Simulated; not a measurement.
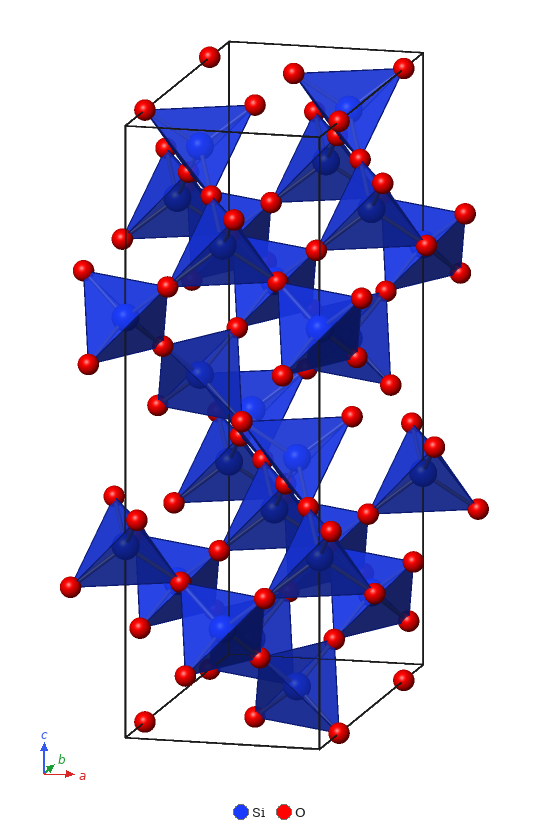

The figure gives a polyhedral picture of the atoms, viewed from a general direction. One conventional unit cell is framed, with atoms on its boundary repeated. Some neighbours outside the box are added. Cell: a = 4.719 Å, b = 9.433 Å, c = 14.726 Å, α = 90.00°, β = 90.00°, γ = 90.00°.

Summary of the structure:

The compound is SiO$_{2}$. The symmetry is that of Fddd (No. 70), on a face-centred orthorhombic lattice. The cell has 48 atoms, namely 16 Si, 32 O. The polyhedra are SiO4 tetrahedra; they share corners. Each Si has four O in a tetrahedral arrangement at about 1.6 Å. Each O atom is coordinated by two Si at about 1.6 Å. The bonds build a three-dimensional framework.

Starting structure: a structure listed in the Materials Project. The atoms were relaxed in a fixed cell with DFT LDA, scalar-relativistic, plane waves, PAW.

Timing: the LDA relaxation behind this (12 atoms in its input) took 35 s on 2 threads of Arm Neoverse V2, with a peak memory of 0.56 GiB. The host was shared, so the time is rough. The program was a development build.
